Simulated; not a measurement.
# C₄H₄F₂: single points with varied inputs, part 2 of 2

Gaussian basis; the settings change from run to run. The steps go on from the part before.

**7. wB97M-V/cc-pVTZ-DK**

Set apart from the defaults: multiplicity 3, atoms shaken by 0.03 Å.

Contents of in.yaml:

```yaml
crystal:
  periodic: [false, false, false]
  atoms:
    - {symbol: F, position_ang: [-0.826150, -0.185030, 1.866535]}
    - {symbol: C, position_ang: [-0.751009, -0.092985, 0.526137]}
    - {symbol: C, position_ang: [-0.005536, -1.190332, -0.199203]}
    - {symbol: C, position_ang: [0.862387, -0.270601, -0.777513]}
    - {symbol: C, position_ang: [0.310230, 0.854855, 0.093795]}
    - {symbol: F, position_ang: [-0.131155, 1.981870, -0.642609]}
    - {symbol: H, position_ang: [-1.728212, 0.150743, 0.100135]}
    - {symbol: H, position_ang: [-0.118155, -2.195054, -0.213770]}
    - {symbol: H, position_ang: [1.634092, -0.432137, -1.534793]}
    - {symbol: H, position_ang: [0.974282, 1.227777, 0.780914]}
basis:
  gaussian: {orbitals: cc-pVTZ-DK}
magnetization: {spin_polarized: true, initial_magnetization: 2}
hamiltonian: {xc: {name: wB97M-V}}
output: {forces: true}
```

Started as:

```bash
$ dft run in.yaml --threads 4 --pin off --events-out ev --progress --plain --max-ram 10444MiB
```

The log of the run:

```text
Functional definition: wB97M-V
  name "wB97M-V"
  cite "Mardirossian & Head-Gordon, J. Chem. Phys. 144, 214110 (2016) doi:10.1063/1.4952647"
  cite "Becke, J. Chem. Phys. 107, 8554 (1997) doi:10.1063/1.475007"
  cite "Vydrov & Van Voorhis, J. Chem. Phys. 133, 244103 (2010) doi:10.1063/1.3521275"
  # Of w^i u^j: cxij and so on, Table III.
  parameter omega = 0.3/bohr
  parameter cx = 0.15
  parameter cx01 = 1.007
  parameter cx10 = 0.259
  parameter css00 = 0.443
  parameter css04 = -1.437
  parameter css10 = -4.535
  parameter css20 = -3.390
  parameter css43 = 4.278
  parameter cos00 = 1.000
  parameter cos10 = 1.358
  parameter cos20 = 2.924
  parameter cos21 = -8.812
  parameter cos60 = -1.390
  parameter cos61 = 9.142
  parameter b = 6.0
  parameter c = 0.01
  gx(w, u) = 1 - cx + cx01*u + cx10*w
  gss(w, u) = css00 + css04*u^4 + css10*w + css20*w^2 + css43*w^4*u^3
  gos(w, u) = cos00 + cos10*w + (cos20 + cos21*u)*w^2 + (cos60 + cos61*u)*w^6
  exchange = spin_sum(e_x_unif_sr(omega)*gx(b97_w, b97_u_x)) + cx*exact_x_sr(omega) + exact_x_lr(omega)
  correlation = spin_sum(e_c_pw_mod_same_spin*gss(b97_w, b97_u_same))
      + integral(e_c_pw_mod_opposite_spin*gos(b97_w_opposite, b97_u_opposite)) + vv10(b, c)
1192 factors; their error is unknown
294 factors; integrals over basis functions are off by at most 6.4e-6 eV
mean field evaluation 1: about -9643.9153 eV, gradient 2.8e1 eV
mean field evaluation 2: about -9645.8100 eV, gradient 2.1e1 eV
mean field evaluation 4: about -9647.2676 eV, gradient 2.0e0 eV
mean field evaluation 8: about -9647.3304 eV, gradient 2.2e-1 eV
mean field evaluation 16: about -9647.3042 eV, gradient 2.4e-3 eV
mean field -9647.30419892 eV, -354.5318901325 hartree, gradient 6.7e-5 eV, S^2 2.005965; 0 other end points of the search recorded, 0 dependent functions left out
the calculation of the forces begins
reference -9647.30423637 eV, -354.5318915088 hartree; 24, 22 occupied and 212, 214 virtual orbitals, 1192 factors
Total energy: -9647.30423637 eV, -354.5318915088 hartree
Relativity: scalar
Atom 0 at    -0.826150    -0.185030     1.866535 Å, force    -0.510445    -0.300227     1.466743 eV/Å
Atom 1 at    -0.751009    -0.092985     0.526137 Å, force    -0.370826    -0.798895    -0.516899 eV/Å
Atom 2 at    -0.005536    -1.190332    -0.199203 Å, force    -3.955862    -1.177717     2.847469 eV/Å
Atom 3 at     0.862387    -0.270601    -0.777513 Å, force     3.981323     3.764133    -2.764267 eV/Å
Atom 4 at     0.310230     0.854855     0.093795 Å, force     0.192643     0.458751    -4.103851 eV/Å
Atom 5 at    -0.131155     1.981870    -0.642609 Å, force    -0.050017    -0.519651     0.460424 eV/Å
Atom 6 at    -1.728212     0.150743     0.100135 Å, force    -0.088381     0.034660     0.026266 eV/Å
Atom 7 at    -0.118155    -2.195054    -0.213770 Å, force    -0.278381    -2.766877     0.018968 eV/Å
Atom 8 at     1.634092    -0.432137    -1.534793 Å, force    -0.302177     0.607406     0.445203 eV/Å
Atom 9 at     0.974282     1.227777     0.780914 Å, force     1.382122     0.698417     2.119944 eV/Å
Dipole moment:     0.143393    -0.323069    -0.128225 e Å
```

Wall time 10 s (4 threads of Intel Xeon Platinum 8488C, shared host); peak memory 1 GiB.

Largest force 6.137 eV/Å, dipole 1.81 D, ⟨S²⟩ 2.006.

**8. wB97X-V/6-31G**

Options: density fitting with cc-pVTZ-jkfit, high accuracy.

Contents of in.yaml:

```yaml
crystal:
  periodic: [false, false, false]
  atoms:
    - {symbol: F, position_ang: [-0.887891, -0.219687, 1.893252]}
    - {symbol: C, position_ang: [-0.772902, -0.087098, 0.530035]}
    - {symbol: C, position_ang: [0.002364, -1.148117, -0.194609]}
    - {symbol: C, position_ang: [0.836172, -0.275583, -0.765188]}
    - {symbol: C, position_ang: [0.316358, 0.890543, 0.023388]}
    - {symbol: F, position_ang: [-0.124709, 1.979361, -0.690128]}
    - {symbol: H, position_ang: [-1.761800, 0.138297, 0.123003]}
    - {symbol: H, position_ang: [-0.106349, -2.224420, -0.229906]}
    - {symbol: H, position_ang: [1.615023, -0.351717, -1.512910]}
    - {symbol: H, position_ang: [0.966731, 1.247320, 0.825960]}
basis:
  gaussian: {orbitals: 6-31G, fitting: {mean_field: cc-pVTZ-jkfit}}
hamiltonian: {xc: {name: wB97X-V}}
accuracy: high
```

Same command.

The log of the run, shortened:

```text
Functional definition: wB97X-V
  name "wB97X-V"
  cite "Mardirossian & Head-Gordon, Phys. Chem. Chem. Phys. 16, 9904 (2014) doi:10.1039/C3CP54374A"
  cite "Becke, J. Chem. Phys. 107, 8554 (1997) doi:10.1063/1.475007"
  cite "Vydrov & Van Voorhis, J. Chem. Phys. 133, 244103 (2010) doi:10.1063/1.3521275"
[...]
      + integral(e_c_pw_opposite_spin*poly(b97_u_opposite, cos0, cos1)) + vv10(b, c)
594 factors; integrals over basis functions are off by at most 5.0e-3 eV
594 factors; integrals over basis functions are off by at most 5.7e-9 eV
[...]
mean field -9639.41611098 eV, -354.2420082477 hartree, gradient 9.8e-8 eV, S^2 0.000000; 0 other end points of the search recorded, 0 dependent functions left out
reference -9639.41611088 eV, -354.2420082438 hartree; 23, 23 occupied and 39, 39 virtual orbitals, 594 factors
Total energy: -9639.41611088 eV, -354.2420082438 hartree
```

Run time: 7 s. Hardware: 4 threads of Intel Xeon Platinum 8488C, shared host; peak memory 0.34 GiB.

**9. wPBEh/6-31++G****

Options: atoms shaken by 0.03 Å, the search for lower states set to full.

Contents of in.yaml:

```yaml
crystal:
  periodic: [false, false, false]
  atoms:
    - {symbol: F, position_ang: [-0.909596, -0.208790, 1.918876]}
    - {symbol: C, position_ang: [-0.738952, -0.062177, 0.504858]}
    - {symbol: C, position_ang: [-0.005710, -1.156960, -0.155417]}
    - {symbol: C, position_ang: [0.817235, -0.361957, -0.745305]}
    - {symbol: C, position_ang: [0.279931, 0.937794, -0.019742]}
    - {symbol: F, position_ang: [-0.110531, 2.002965, -0.696987]}
    - {symbol: H, position_ang: [-1.783379, 0.139862, 0.107974]}
    - {symbol: H, position_ang: [-0.103702, -2.230725, -0.194022]}
    - {symbol: H, position_ang: [1.568893, -0.320511, -1.551025]}
    - {symbol: H, position_ang: [0.982712, 1.221971, 0.875798]}
basis:
  gaussian: {orbitals: "6-31++G**"}
hamiltonian: {xc: {name: wPBEh}}
scf: {lower_state_search: full}
```

Launched as before.

The log of the run, shortened:

```text
Functional definition: wPBEh
  name "wPBEh"
  cite "Heyd, Scuseria & Ernzerhof, J. Chem. Phys. 118, 8207 (2003) doi:10.1063/1.1564060"
  cite "Krukau, Vydrov, Izmaylov & Scuseria, J. Chem. Phys. 125, 224106 (2006) doi:10.1063/1.2404663"
  cite "Heyd & Scuseria, J. Chem. Phys. 120, 7274 (2004) doi:10.1063/1.1668634"
  cite "Ernzerhof & Perdew, J. Chem. Phys. 109, 3313 (1998) doi:10.1063/1.476928"
  cite "Perdew, Burke & Ernzerhof, Phys. Rev. Lett. 77, 3865 (1996) doi:10.1103/PhysRevLett.77.3865"
  parent pbe
[...]
1360 factors; their error is unknown
129 factors; integrals over basis functions are off by at most 4.7e-7 eV
[...]
mean field -9635.83933166 eV, -354.1105640320 hartree, gradient 6.0e-5 eV, S^2 0.000000; 0 other end points of the search recorded, 0 dependent functions left out
reference -9635.83941464 eV, -354.1105670815 hartree; 23, 23 occupied and 115, 115 virtual orbitals, 1360 factors
Total energy: -9635.83941464 eV, -354.1105670815 hartree
```

Run time: 1.6 s. Hardware: 4 threads of Intel Xeon Platinum 8488C, shared host; peak memory 0.28 GiB.

**10. RPA/cc-pVTZ-DK**

Set apart from the defaults: charge +1, multiplicity 2, high accuracy.

Contents of in.yaml:

```yaml
crystal:
  periodic: [false, false, false]
  atoms:
    - {symbol: F, position_ang: [-0.887891, -0.219687, 1.893252]}
    - {symbol: C, position_ang: [-0.772902, -0.087098, 0.530035]}
    - {symbol: C, position_ang: [0.002364, -1.148117, -0.194609]}
    - {symbol: C, position_ang: [0.836172, -0.275583, -0.765188]}
    - {symbol: C, position_ang: [0.316358, 0.890543, 0.023388]}
    - {symbol: F, position_ang: [-0.124709, 1.979361, -0.690128]}
    - {symbol: H, position_ang: [-1.761800, 0.138297, 0.123003]}
    - {symbol: H, position_ang: [-0.106349, -2.224420, -0.229906]}
    - {symbol: H, position_ang: [1.615023, -0.351717, -1.512910]}
    - {symbol: H, position_ang: [0.966731, 1.247320, 0.825960]}
basis:
  gaussian: {orbitals: cc-pVTZ-DK}
total_charge: 1
magnetization: {spin_polarized: true, initial_magnetization: 1}
hamiltonian: {xc: {name: HSE06}}
correlation: {method: rpa}
accuracy: high
```

Same command.

The log of the run, shortened:

```text
Functional definition: HSE06
  name "HSE06"
  cite "Heyd, Scuseria & Ernzerhof, J. Chem. Phys. 118, 8207 (2003) doi:10.1063/1.1564060"
  cite "Krukau, Vydrov, Izmaylov & Scuseria, J. Chem. Phys. 125, 224106 (2006) doi:10.1063/1.2404663"
  cite "Heyd & Scuseria, J. Chem. Phys. 120, 7274 (2004) doi:10.1063/1.1668634"
  cite "Ernzerhof & Perdew, J. Chem. Phys. 109, 3313 (1998) doi:10.1063/1.476928"
  cite "Perdew, Burke & Ernzerhof, Phys. Rev. Lett. 77, 3865 (1996) doi:10.1103/PhysRevLett.77.3865"
  parent pbe
[...]
  # The whole range is PBE's own exchange, as in plane waves. The composition of these papers is wPBEh.
[...]
4188 factors; integrals over basis functions are off by at most 5.2e-9 eV
98 factors; integrals over basis functions are off by at most 1.5e-9 eV
[...]
mean field -9633.64588135 eV, -354.0299562201 hartree, gradient 3.6e-8 eV, S^2 0.753880; 7 other end points of the search recorded, 0 dependent functions left out
6 core orbitals not correlated: weight in the atoms' cores, before any rotation towards them, 1.000 or more for the frozen orbitals, at most 0.000 for the correlated occupied ones
reference -9594.23683753 eV, -352.5817005720 hartree; 17, 16 occupied and 213, 214 virtual orbitals, 4188 factors
Total energy: -9637.77987612 eV, -354.1818777256 hartree
Relativity: scalar
```

Wall time 50 s (4 threads of Intel Xeon Platinum 8488C, shared host); peak memory 2.3 GiB.

⟨S²⟩ 0.754.

**11. The runs in one table**

| level | charge | multiplicity | geometry | functions | energy (eV) | time |
| --- | --- | --- | --- | --- | --- | --- |
| B2PLYP/def2-mTZVPP | -1 | 2 | relaxed | 144 | -9639.117 | 8.5 s |
| revPBE/cc-pVTZ | 0 | 1 | relaxed | 236 | -9645.541 | 1.6 s |
| MP2/cc-pVTZ-DK | 0 | 1 | relaxed | 236 | -9635.700 | 2.7 s |
| LC-wPBE/cc-pVTZ-DK | 0 | 1 | relaxed | 236 | -9649.255 | 2.5 s |
| PBE0-DH/def2-mTZVP | 1 | 2 | relaxed | 126 | -9626.629 | 3.2 s |
| wB97M-V/cc-pVTZ-DK | 0 | 3 | shaken | 236 | -9647.304 | 10 s |
| wB97X-V/6-31G | 0 | 1 | relaxed | 62 | -9639.416 | 7 s |
| wPBEh/6-31++G** | 0 | 1 | shaken | 138 | -9635.839 | 1.6 s |
| RPA/cc-pVTZ-DK | 1 | 2 | relaxed | 236 | -9637.780 | 50 s |

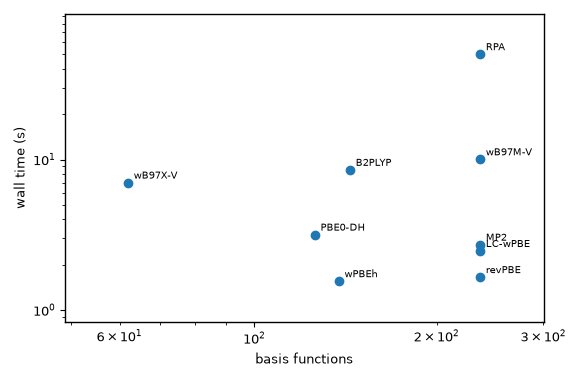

Wall time against the number of basis functions (shared host).

**12. What came out**

The summary covers parts 1 to 2.

```
                                         quantity                   value
                                             runs                       9
                                         quickest  wPBEh/6-31++G**, 1.6 s
                                          slowest    RPA/cc-pVTZ-DK, 50 s
spread of total energies, same state and geometry                 13.6 eV
                  dipole, same state and geometry          1.76 to 1.97 D
```

In words: Run time spans a factor of 32, from wPBEh/6-31++G** to RPA/cc-pVTZ-DK. The jobs differ in tasks and options as well as level. Total energies at one charge and spin differ by 14 eV between levels, so only differences within one level mean anything. At the PBE0-D4/def2-TZVP geometry and in the same state, runs without warnings or point charges leave forces up to 0.94 eV/Å (revPBE/cc-pVTZ).
